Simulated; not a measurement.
# Neighbours in Li₃In, shell by shell

Li₃In (space group Fm3̄m, No. 225), a = 6.649 Å. Cell and atoms were relaxed with r²SCAN.

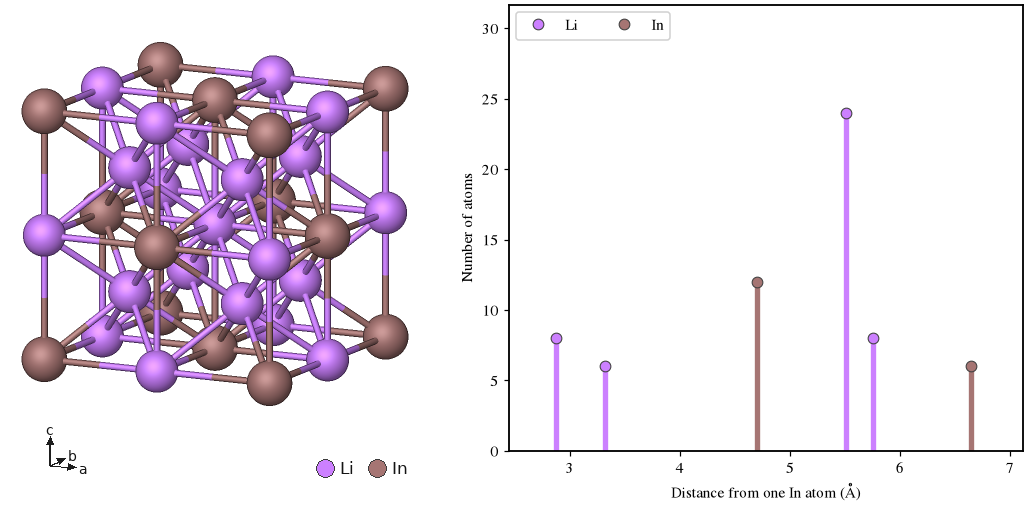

Counting outward from one In, the atoms come in shells: 8 Li at 2.88 Å, 6 Li at 3.32 Å, 12 In at 4.70 Å and 24 Li at 5.51 Å. A pair distribution function has its peaks at these distances, each broadened by the atoms' motion. The nearest other In atoms lie 4.70 Å away, 1.63 times as far as the first shell.

| distance (Å) | element | atoms |
| --- | --- | --- |
| 2.879 | Li | 8 |
| 3.324 | Li | 6 |
| 4.701 | In | 12 |
| 5.513 | Li | 24 |
| 5.758 | Li | 8 |
| 6.649 | In | 6 |

Whether Li₃In takes this structure at room conditions isn't tested here.

Cost of the run (cell relaxation, r2SCAN, Li3In, 4 atoms, k-mesh 10×10×10, cutoff 500 eV): 4.4 s of wall time on 4 threads of Arm Neoverse V2, shared host.
